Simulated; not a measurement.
# Run report: C₂BeN₂ (charge +1), single-point calculation

The run: single-point calculation of C₂BeN₂ (Be(CN)2), charge +1, multiplicity 2. Method and program: UKS PBE0-D4/def2-TZVP.

The geometry comes from this level: B3LYP-D4/def2-TZVP.

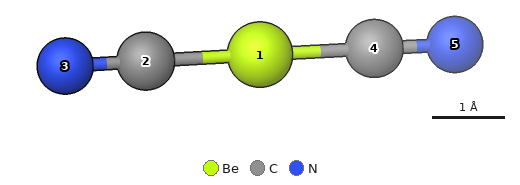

Figure 1. The structure as given in the input (ball-and-stick view, seen at a tilt; atoms are numbered from 1 in the order of the input). Sticks mark near contacts. Bond lengths as drawn: Be–C 1.68 Å and C–N 1.18 Å.

**Summary**

| quantity | value |
| --- | --- |
| outcome | converged |
| total energy | −5437.1523 eV |
| mean-field energy | −5437.0989 eV |
| dispersion energy | −0.0534 eV |
| ⟨S²⟩ | 0.767 |
| SCF solution under orbital rotations | stable |
| HOMO (either spin) | −15.73 eV |
| LUMO (either spin) | −14.67 eV |
| hardware | 4 threads of Arm Neoverse V1, 23 GiB of memory available, shared host |
| wall time | 3.7 s (CPU time 14 s) |
| peak memory | 0.35 GiB |

**Input file**
```yaml
crystal:
  periodic: [false, false, false]
  atoms:
    - {symbol: Be, position_ang: [0.003355, 0.003746, -0.000038]}
    - {symbol: C, position_ang: [0.009014, 0.011955, 1.676898]}
    - {symbol: N, position_ang: [0.006501, 0.015814, 2.857962]}
    - {symbol: C, position_ang: [-0.004585, -0.009452, -1.676933]}
    - {symbol: N, position_ang: [-0.014286, -0.022062, -2.857900]}
basis:
  gaussian: {orbitals: def2-TZVP, initial_orbitals: start.molden}
total_charge: 1
magnetization: {spin_polarized: true, initial_magnetization: 1}
hamiltonian: {xc: pbe0, dispersion: d4}
scf: {omitted_lower_state_checks: [starts]}
output: {orbitals: {seedname: orbitals}}
```

Run as:
```bash
dft run in.yaml --threads 4 --pin off --events-out ev --progress --plain --max-ram 3916MiB
```

**Log**
```
Functional definition: PBE0
  name "PBE0"
  cite "Adamo & Barone, J. Chem. Phys. 110, 6158 (1999) doi:10.1063/1.478522"
  cite "Perdew, Burke & Ernzerhof, Phys. Rev. Lett. 77, 3865 (1996) doi:10.1103/PhysRevLett.77.3865"
  parent pbe
  parameter a = 0.25
  parameter kappa = 0.804
  parameter beta = 0.06672455060314922
  exchange = (1 - a)*pbe_x(kappa = kappa, mu = beta*pi^2/3) + a*exact_x
  correlation = pbe_c(beta = beta)
these checks for a lower state are left out or cut short: starts
811 factors; their error is unknown
mean field evaluation 1: about -5437.0398 eV, gradient 4.2e0 eV
mean field evaluation 2: about -5437.0843 eV, gradient 3.9e-2 eV
mean field evaluation 4: about -5437.0989 eV, gradient 1.9e-4 eV
mean field evaluation 8: about -5437.0989 eV, gradient 2.1e-5 eV
mean field -5437.09886504 eV, -199.8096978921 hartree, gradient 8.0e-6 eV, S^2 0.766729; 0 other end points of the search recorded, 0 dependent functions left out
reference -5437.09889274 eV, -199.8096989101 hartree; 15, 14 occupied and 128, 129 virtual orbitals, 811 factors
Total energy: -5437.15233754 eV, -199.8116629702 hartree
Checks for a lower state left out: starts
```

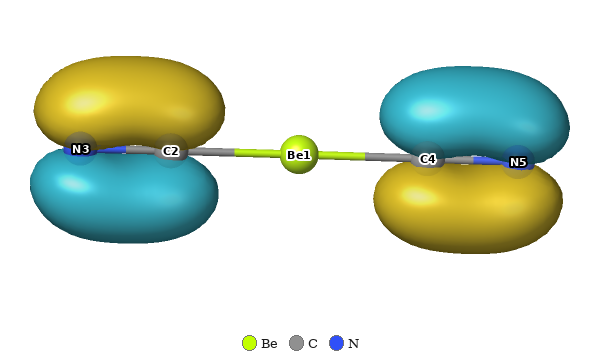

Figure 2. The LUMO (β) at ±0.15 Å⁻³ᐟ² (yellow and cyan are the two phases), seen from the side. By Hirshfeld shares it lies mainly on N3 (25 %), N5 (25 %), C2 (20 %) and C4 (20 %); it vanishes on the molecular axis (π type); it is gerade (even under inversion). Its energy is −14.67 eV.

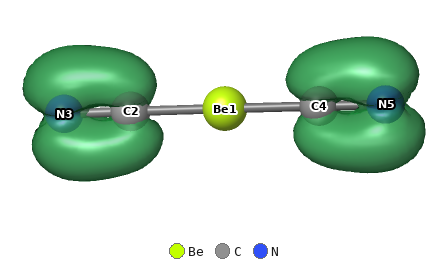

Figure 3. Isosurface of the spin density at +0.03 e/Å³ (green), seen from the side. The unpaired spin (1 electron) lies mostly on N3 (about 0.3), N5 (about 0.3), C2 (about 0.2) and C4 (about 0.2), in electrons by Hirshfeld's partition.

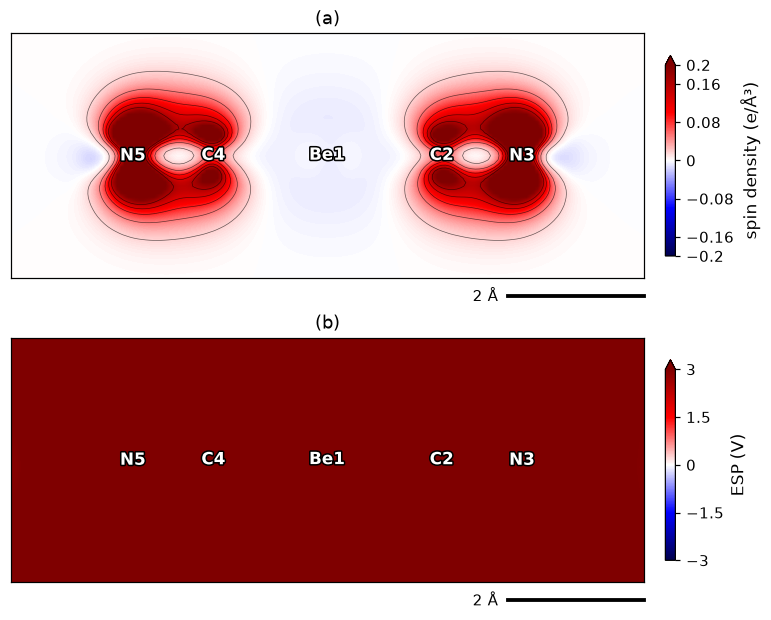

Figure 4. (a) spin density; (b) electrostatic potential on a plane that holds the molecular axis. The section cuts through Be, C and N sites. The unpaired spin (1 electron) lies mostly on N3 (about 0.3), N5 (about 0.3), C2 (about 0.2) and C4 (about 0.2), in electrons by Hirshfeld's partition. The potential has no marked negative region in this plane.

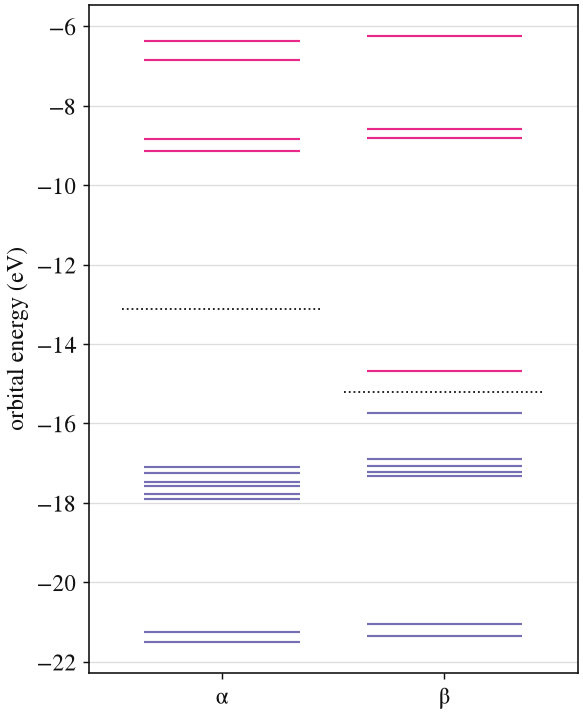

Figure 5. Orbital energies near the frontier for α and β spins; the dotted line parts filled from empty levels, and levels within 0.02 eV of each other stand side by side. α: highest filled −17.11 eV, lowest empty −9.13 eV, 7.98 eV apart; β: highest filled −15.73 eV, lowest empty −14.67 eV, 1.06 eV apart.
